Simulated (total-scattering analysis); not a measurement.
# Heating zinc-blende CdTe: energy and volume

512 atoms of zinc-blende CdTe were heated step by step at zero pressure. The method: classical molecular dynamics, Stillinger-Weber II-VI potential (Zhou et al., Phys. Rev. B 88, 085309 (2013)). Each point is an average over 5.2 ps; the energy holds the mean potential energy and 3/2 kT of motion. The run at 1960 K is left out, neither a sound crystal nor a full liquid.

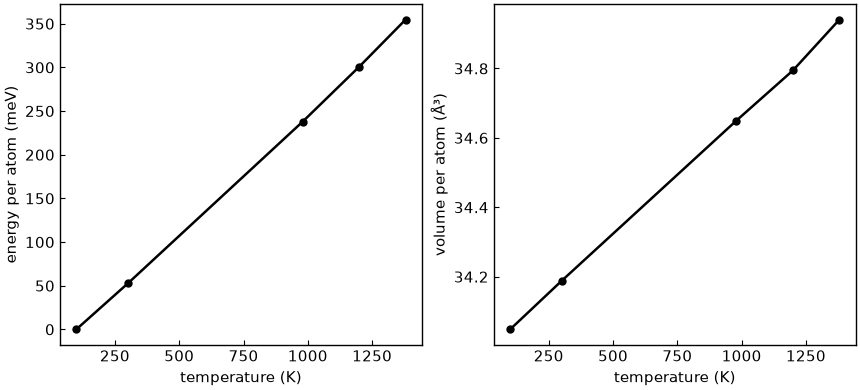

In the crystal the energy rises in a nearly straight line. Up to 980 K its slope is 3.14 k per atom (k is Boltzmann's constant). Classical mechanics gives 3 k for atoms on harmonic springs, half in motion and half in the springs: the rule of Dulong and Petit. The small difference comes from forces that aren't quite harmonic. Quantum effects, which this run leaves out, would lower it at low temperature. The volume per atom grows with it. A straight line up to 980 K means a linear expansion coefficient of 6.6 × 10⁻⁶ per K (a third of the relative slope of the volume). That is this potential's value, not a measured one. None of the runs shown melted in its few picoseconds. A small perfect crystal without a surface can be heated well beyond its melting point before it melts.

```
T (K)    state  energy from the first point (meV/atom)  volume (Å³/atom)
  100  crystal                                     0.0            34.048
  300  crystal                                    52.6            34.188
  980  crystal                                   237.8            34.650
 1200  crystal                                   300.8            34.795
 1380  crystal                                   354.7            34.941
```

Unless a measurement is named, the values are calculated.

Run time: 20 s on 1 thread of Intel Xeon Platinum 8488C (Sapphire Rapids), shared host (LAMMPS, dynamics of 29004 steps in all, CdTe, 512 atoms).
